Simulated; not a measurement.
# ε₂ of MgO by LDA, r²SCAN and PBE

Periclase (MgO) in the cubic space group Fm3̄m, a = 4.217 Å. The same cell was run with LDA, r²SCAN and PBE on 14 × 14 × 14 k-points with the bands interpolated in between, from independent transitions between the bands. The plot shows ε₂.

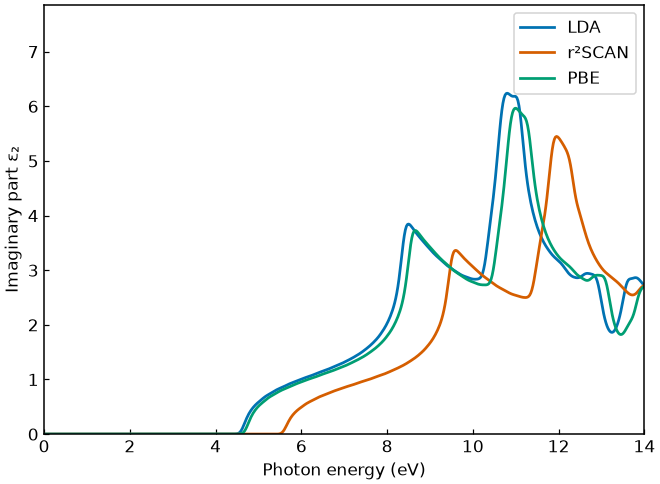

| functional | smallest vertical gap (eV) | ε∞ | one peak of ε₂ (eV) |
| --- | --- | --- | --- |
| LDA | 4.63 | 3.34 | 10.8 |
| r²SCAN | 5.61 | 2.97 | 12.0 |
| PBE | 4.71 | 3.26 | 11.0 |

r²SCAN opens the widest vertical gap, 5.61 eV, 0.98 eV more than LDA, and has the lowest ε∞. Moved up by 1.15 eV, the curve of LDA stays within 15 % of the tallest peak from that of r²SCAN. The attraction between electron and hole is left out; with a gap this wide it binds excitons that shape the first part of a measured spectrum. Local fields are left out. All of these functionals as a rule give too small a gap.

Values given without a source come from calculations.

Wall times of the underlying runs (SCF, optical response and bands, MgO, 2 atoms, k-mesh 9×9×9, dense mesh 14×14×14), all on 4 threads of Arm Neoverse V2, shared host:

| level | cutoff | wall time |
| --- | --- | --- |
| LDA | 420 eV | 2.8 s |
| r2SCAN | 500 eV | 5 s |
| PBE | 420 eV | 2.9 s |
